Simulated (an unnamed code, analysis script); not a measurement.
# Does FePt want to be a ferromagnet?

Tetraferroplatinum (FePt), tetragonal, space group P4/mmm (No. 123), a = 2.724 Å and c = 3.720 Å. The total spin moment was held at a series of values (the cell holds 2 atoms), computed with PBE in the unnamed code (a plane-wave cutoff of 1225 eV and 14 × 14 × 10 k-points). The second plot shows the slope dE/dM, which is the magnetic field needed to hold each moment. Energies count from the state without a moment.

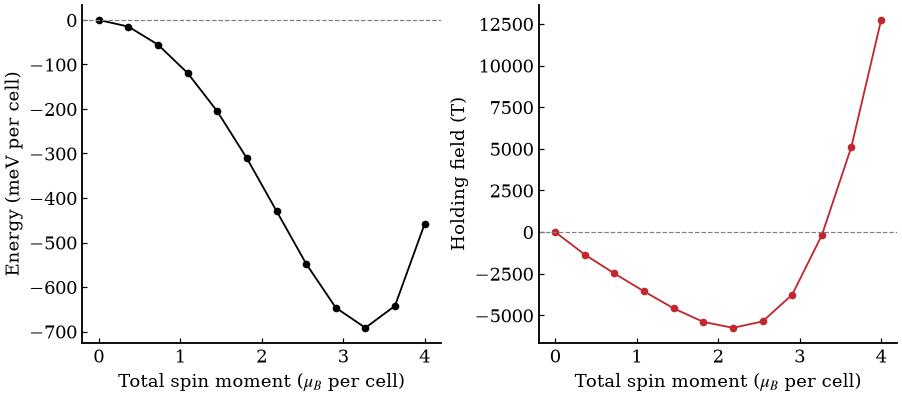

The energy falls as soon as a moment forms, so the state without spin is unstable, as by Stoner's criterion. A run with a free moment settles at 3.29 μB per cell, where the slope vanishes. The lowest point of the curve is 692 meV below the state without spin. Holding 4.00 μB would take about 13000 T, far more than any laboratory magnet gives. The real crystal is a ferromagnet.

Wall times in the study that this comes from, which may hold more runs than are used here (unnamed code, FePt, 2 atoms, k-mesh 14×14×10, cutoff 1224.5 eV), on shared hosts:

| run | level | hardware | runs | wall time |
| --- | --- | --- | --- | --- |
| SCF, from a saved state | PBE, spin-polarised | 2 threads of Arm Neoverse V2 | 1 | 20 s |
| SCF | PBE | 1 thread of Arm Neoverse V2 | 2 | 29 to 31 s each |
| SCF | PBE, spin-polarised | 1 thread of Arm Neoverse V2 | 15 | 62 to 86 s each |

Each time is that of one step. Some steps read the files of earlier runs, which need not all be listed here.
